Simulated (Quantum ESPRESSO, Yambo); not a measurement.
# A GW chain in Yambo: BaO2 (I4/mmm), part 3 of 3

How does a plane-wave GW calculation on BaO2 (I4/mmm) run from the first input to the gap?

Quantum ESPRESSO 7.5 and Yambo 5.3.0; LDA and many-body steps on it, plane waves. Known limits of the many-body steps: not at the basis limit; no spin-orbit coupling.

So far. Step 3 (Bands along the symmetry lines): The gap is 1.905 eV, as in the run before at this level. Step 4 (Empty states on the mesh, 4×4×4 mesh, 122 bands): On this mesh the gap is 1.905 eV.

**6. Screening and self-energy, 4×4×4 mesh, 122 bands, screening to 163.3 eV**

G0W0 replaces the xc potential by the self-energy, built once from these orbitals. Only a window of levels is corrected, while the sums run over the empty bands that the input names.

This step: G0W0 on LDA, plane waves, norm-conserving pseudopotentials.

Contents of gw1.in:

```
HF_and_locXC
gw0
dyson
ppa
em1d
rim_cut
RandQpts= 1000000
RandGvec= 1 RL
EXXRLvcs= 72 Ry
VXCRLvcs= 288 Ry
Chimod= "HARTREE"
% BndsRnXp
 1 | 122 |
%
NGsBlkXp= 12 Ry
% LongDrXp
 1 | 1 | 1 |
%
% GbndRnge
 1 | 122 |
%
DysSolver= "n"
ExtendOut
PPAPntXp= 27.21138 eV
% QPkrange
 1 | 13 | 10 | 14 |
%
```

Command:

```bash
> OMP_NUM_THREADS=1 mpirun -n 4 yambo -F gw1.in -J gw1 -C gw1 > gw1.log
```

Output:

```text
 Yambo, version 5.3.0

 [02] CORE Variables Setup
 =========================

  [... cell, symmetries and grids as in the set-up ...]

  [02.05] Energies & Occupations
  ==============================

  [X] === General ===
  [X] Electronic Temperature                        :  0.000000  0.000000 [eV K]
  [X] Bosonic    Temperature                        :  0.000000  0.000000 [eV K]
  [X] Finite Temperature mode                       : no
  [X] El. density                                   :  0.44914E+24 [cm-3]
  [X] Fermi Level                                   :  8.601284 [eV]

  [X] === Gaps and Widths ===
  [X] Conduction Band Min                           :  1.905294 [eV]
  [X] Valence Band Max                              :  0.000000 [eV]
  [X] Filled Bands                                  :  11
  [X] Empty Bands                                   :   12  122
  [X] Direct Gap                                    :  1.905294 [eV]
  [X] Direct Gap localized at k                     :  13
  [X] Indirect Gap                                  :  1.905294 [eV]
  [X] Indirect Gap between kpts                     :  13  13
  [X] Last valence band width                       :  1.250957 [eV]
  [X] 1st conduction band width                     :  3.167096 [eV]

 [03] Transferred momenta grid and indexing
 ==========================================

 IBZ Q-points                                      :  13
 BZ  Q-points                                      :   64

 K/Q-points units:
 rlu = crystal or reduced units; cc = cartesian coordinates; iku = interal k-units

 Q [ 1]         [rlu]:  0.000000  0.000000  0.000000
 Q [ 2]         [rlu]: -0.79743E-17  0.14230E-16  0.25000
 Q [ 3]         [rlu]:  0.15949E-16 -0.28460E-16 -0.50000
 Q [ 4]         [rlu]:  0.36515E-16  0.25000     -0.36515E-16
 Q [ 5]         [rlu]:  0.36515E-16  0.25000      0.25000
 Q [ 6]         [rlu]:  0.96727E-16 -0.50000     -0.96727E-16
 Q [ 7]         [rlu]:  0.96727E-16 -0.50000      0.25000
 Q [ 8]         [rlu]:  0.250000  0.250000  0.250000
 Q [ 9]         [rlu]:  0.250000  0.250000 -0.250000
 Q [10]         [rlu]:  0.250000  0.500000 -0.500000
 Q [11]         [rlu]:  0.250000 -0.250000  0.250000
 Q [12]         [rlu]:  0.250000  0.750000 -0.500000
 Q [13]         [rlu]:  0.500000  0.500000 -0.500000

 [04] Coloumb potential Random Integration (RIM)
 ===============================================

  [04.01] RIM initialization
  ==========================

  * Diagonal components only detected *

  8 x (sBL volume)        :  0.093802 [a.u.]
  sBZ random points       :  1000000
  Points outside the sBZ  :   7993163
  RL volume               :  0.750413 [a.u.]
  Integrated volume       :  0.751055 [a.u.]

  [04.02] RIM integrals
  =====================

  Gamma point sphere radius             :  0.082418 [a.u.]
  Points outside the sphere             :   800217
  [Int_sBZ(q=0) 1/q^2]*(Vol_sBZ)^(-1/3) =:  7.759138
                                 should be <:  7.795600

  Summary of Coulomb integrals for non-metallic bands |Q|[au] RIM/Bare

  Q [1] 0.100000E-4 0.995323 * Q [9] 0.245251 1.043437
  Q [4] 0.250691 1.067829 * Q [2] 0.309221 1.067486
  Q [7] 0.394672 1.028463 * Q [10] 0.427951 1.018125
  Q [11] 0.437305 1.026518 * Q [13] 0.490502 1.010817
  Q [6] 0.501382 1.018036 * Q [5] 0.504065 1.020861
  Q [12] 0.579836 1.010323 * Q [3] 0.618443 1.014978
  Q [8] 0.665297 1.011782

 [05] Dipoles
 ============

  [05.01] Setup: observables and procedures
  =========================================

 [06] Dynamic Dielectric Matrix (PPA)
 ====================================

 [WR./gw1//ndb.pp]---------------------------------------------------------------
  Brillouin Zone Q/K grids (IBZ/BZ)                :   13   64   13   64
  RL vectors                                       :   5195 [WF]
  Coulomb cutoff potential                         : none
  Electronic Temperature                           :  0.000000 [K]
  Bosonic    Temperature                           :  0.000000 [K]
  PPA    diel. fun.  energies                      : Slater exchange(X)+Perdew & Wang(C)
  wavefunctions                                    : Slater exchange(X)+Perdew & Wang(C)
  Global Gauge                                     : length
  X matrix size                                    :  243
  X band range                                     :    1  122
  X e/h energy range                               : -1.000000 -1.000000 [eV]
  X Time ordering                                  : R
  X Hxc Kernel                                     : HARTREE
  X Drude frequency                                :  0.000000  0.000000
  X poles                                          :  100.0000 [o/o]
  RL vectors in the sum                            :   5195
  [r,Vnl] included                                 : yes
  Field direction                                  :  0.577350E-5  0.577350E-5  0.577350E-5
  BZ energy Double Grid                            : no
  BZ energy DbGd points                            : 0
  BZ Q point size factor                           : -1.000000
  X Optical Averaged directions                    : none

 [07] Local Exchange-Correlation + Non-Local Fock
 ================================================

 [VXC] Plane waves :  27291
 [EXS] Plane waves :   3401

 QP @ state[ 1 ] K range:   1  13
 QP @ state[ 1 ] b range:  10  14

 [xc] Functional : Slater exchange(X)+Perdew & Wang(C)
 [xc] LIBXC used to calculate xc functional
  PP Number of Atomic Species                      :  2
  NLCC RL compoments                               :  27291
  PP Number of Atomic Species                      :  2
  NLCC RL compoments                               :  27291

 [xc] E_xc :  -10.58808 [Ha]
      E_xc :  -21.17615 [Ry]

  Local XC kind (lXC) : Slater exchange(X)+Perdew & Wang(C)
  Non-Local XC kind (nlXC) : Hartree-Fock

  Corrections @ K [1] :  [eV]
 <10|nlXC|10> = -23.20227 -0.78846E-17 <10|lXC|10> = -17.58331  0.000000
 <11|nlXC|11> = -23.20224  0.20143E-16 <11|lXC|11> = -17.58331  0.000000
 <12|nlXC|12> = -4.738285 -0.28643E-17 <12|lXC|12> = -9.926596 -0.75527E-15
 <13|nlXC|13> = -5.223087 -0.97182E-18 <13|lXC|13> = -10.39032  0.000000
 <14|nlXC|14> = -12.93077 -0.27085E-17 <14|lXC|14> = -20.81315  0.000000

  Corrections @ K [2] :  [eV]
 <10|nlXC|10> = -21.63476  0.94562E-17 <10|lXC|10> = -16.18085  0.82607E-16
 <11|nlXC|11> = -24.93112  0.10895E-16 <11|lXC|11> = -19.27478 -0.37763E-15
 <12|nlXC|12> = -12.76566  0.20247E-17 <12|lXC|12> = -20.50330  0.000000
 <13|nlXC|13> = -5.209262  0.10183E-17 <13|lXC|13> = -10.81430 -0.37763E-15
 <14|nlXC|14> = -5.556062 -0.81121E-18 <14|lXC|14> = -10.96460  0.000000

  Corrections @ K [3] :  [eV]
[...]
Corrections @ K [4] :  [eV]
[...]
Corrections @ K [5] :  [eV]
[...]
[... 7 further k-points ...]
  Corrections @ K [13] :  [eV]
 <10|nlXC|10> = -25.58636 -0.97610E-17 <10|lXC|10> = -19.89126  0.000000
 <11|nlXC|11> = -25.58637 -0.52777E-17 <11|lXC|11> = -19.89126  0.000000
 <12|nlXC|12> = -4.496789  0.32842E-17 <12|lXC|12> = -9.382842 -0.47204E-16
 <13|nlXC|13> = -11.87562 -0.95711E-18 <13|lXC|13> = -18.93162  0.94408E-16
 <14|nlXC|14> = -5.679745  0.63285E-18 <14|lXC|14> = -11.21558 -0.23602E-16

  [07.01] Hartree-Fock occupations report
  =======================================

  [Hartree-Fock] === General ===
  [Hartree-Fock] Electronic Temperature             :  0.000000  0.000000 [eV K]
  [Hartree-Fock] Bosonic    Temperature             :  0.000000  0.000000 [eV K]
  [Hartree-Fock] Finite Temperature mode            : no
  [Hartree-Fock] El. density                        :  0.44914E+24 [cm-3]
  [Hartree-Fock] Fermi Level                        :  8.601284 [eV]

  [Hartree-Fock] === Gaps and Widths ===
  [Hartree-Fock] Conduction Band Min                :  6.791346 [eV]
  [Hartree-Fock] Valence Band Max                   : -5.695109 [eV]
  [Hartree-Fock] Filled Bands                       :  11
  [Hartree-Fock] Empty Bands                        :   12  122
  [Hartree-Fock] Direct Gap                         :  12.48646 [eV]
  [Hartree-Fock] Direct Gap localized at k          :  13
  [Hartree-Fock] Indirect Gap                       :  12.48646 [eV]
  [Hartree-Fock] Indirect Gap between kpts          :  13  13
  [Hartree-Fock] Last valence band width            :  1.119309 [eV]
  [Hartree-Fock] 1st conduction band width          :  6.018686 [eV]

 [08] Dyson equation: Newton solver
 ==================================

  [08.01] G0W0 (W PPA)
  ====================

  [  GW  ] Bands range     :    1  122
  [GW/PPA] G damping       :  0.100000 [eV]

  QP @ state[ 1 ] K range:   1  13
  QP @ state[ 1 ] b range:  10  14

   Sc/G bands                                       :    1  122
   Sc/G damping                                     :  0.100000 ev
   Sc bands terminator                              : no
   Sx RL components                                 :   3401

   QP @ state[ 1 ] K range                          :   1  13
   QP @ state[ 1 ] b range                          :  10  14
   GF energies kind                                 : Slater exchange(X)+Perdew & Wang(C)
   GF WF`s kind                                     : Slater exchange(X)+Perdew & Wang(C)
   Xs energies kind                                 : Slater exchange(X)+Perdew & Wang(C)
   Xs WF`s kind                                     : Slater exchange(X)+Perdew & Wang(C)

 [11] Game Over & Game summary
```

This step gave:

```
G0W0 gap on the mesh                         : 3.783 eV
starting gap on the mesh                     : 1.905 eV
k of the valence top                         : -0.5, -0.5, -0.5
k of the conduction bottom                   : -0.5, -0.5, -0.5
least direct G0W0 gap on the computed points : 3.783 eV
Z at the valence top                         : 0.7790
Z at the conduction bottom                   : 0.8619
```

The gap on the mesh goes from 1.91 eV to 3.78 eV, a correction of +1.88 eV.

Limits: finite bands, cutoff and mesh; no spin-orbit coupling. v1 is the top filled band, c1 the lowest empty one. Levels before and after the correction, in eV, zero at the valence-band top of each column:

|  | conduction bottom | valence top |
| --- | --- | --- |
| Kohn-Sham | 1.91 | 0.00 |
| G0W0 | 3.78 | 0.00 |

|  | level | energy (eV) |
| --- | --- | --- |
| Kohn-Sham | (-0.5 -0.5 -0.5) v2-v1 | 0.000 |
| Kohn-Sham | (-0.5 -0.5 -0.5) c1 | 1.905 |
| Kohn-Sham | (-0.5 -0.5 -0.5) c2 | 4.414 |
| Kohn-Sham | (-0.5 -0.5 -0.5) c3 | 5.709 |
| G0W0 | (-0.5 -0.5 -0.5) v2-v1 | 0.000 |
| G0W0 | (-0.5 -0.5 -0.5) c1 | 3.783 |
| G0W0 | (-0.5 -0.5 -0.5) c2 | 7.160 |
| G0W0 | (-0.5 -0.5 -0.5) c3 | 7.814 |

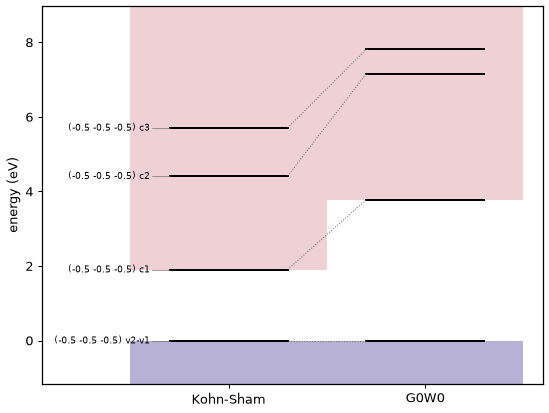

Levels before and after the correction. Shaded: valence and conduction bands.

**7. Where the time went**

Times are wall times on the hardware named with each run, good to a factor of about two.

| step | time | memory (GiB) |
| --- | --- | --- |
| ground state | 30 s | 0.32 |
| bands along the symmetry lines | 8.8 s | 0.25 |
| empty states on the mesh | 16 s | 0.37 |

**8. Summary of results**

```
LDA gap              : 1.91 eV, direct
G0W0 gap on the mesh : 3.78 eV
GW settings          : 4×4×4 mesh, 122 bands, screening to 163.3 eV, Godby-Needs plasmon pole
known limits         : not at the basis limit; no spin-orbit coupling
```

**Reading.** G0W0 moves the gap on the mesh from 1.91 eV to 3.78 eV (+1.88 eV), with Z of 0.78 and 0.86 at the edges. The dearest step here is «screening and self-energy». Bands and cutoff are finite, so the gap is not at the basis limit. The miss can reach some tenths of an eV and take either sign; the mesh is an error of its own. The many-body steps are scalar-relativistic: spin-orbit coupling is not in them.

[Paths, hosts, dates, memory and timing lines, banners, echoed tables and standing remarks are left out of the program output.]

[Logs are printed without paths, hosts, clocks, repeated set-up lines and the standing remarks that a program may print on its own settings, such as how far it seeks lower states.]

[Runs of the session that timed out or met a known fault of the program may be left out.]

[Hosts, paths, dates, database ids (printed as entryN), source tags and the programs' standing remarks are cut or masked in the printed files.]
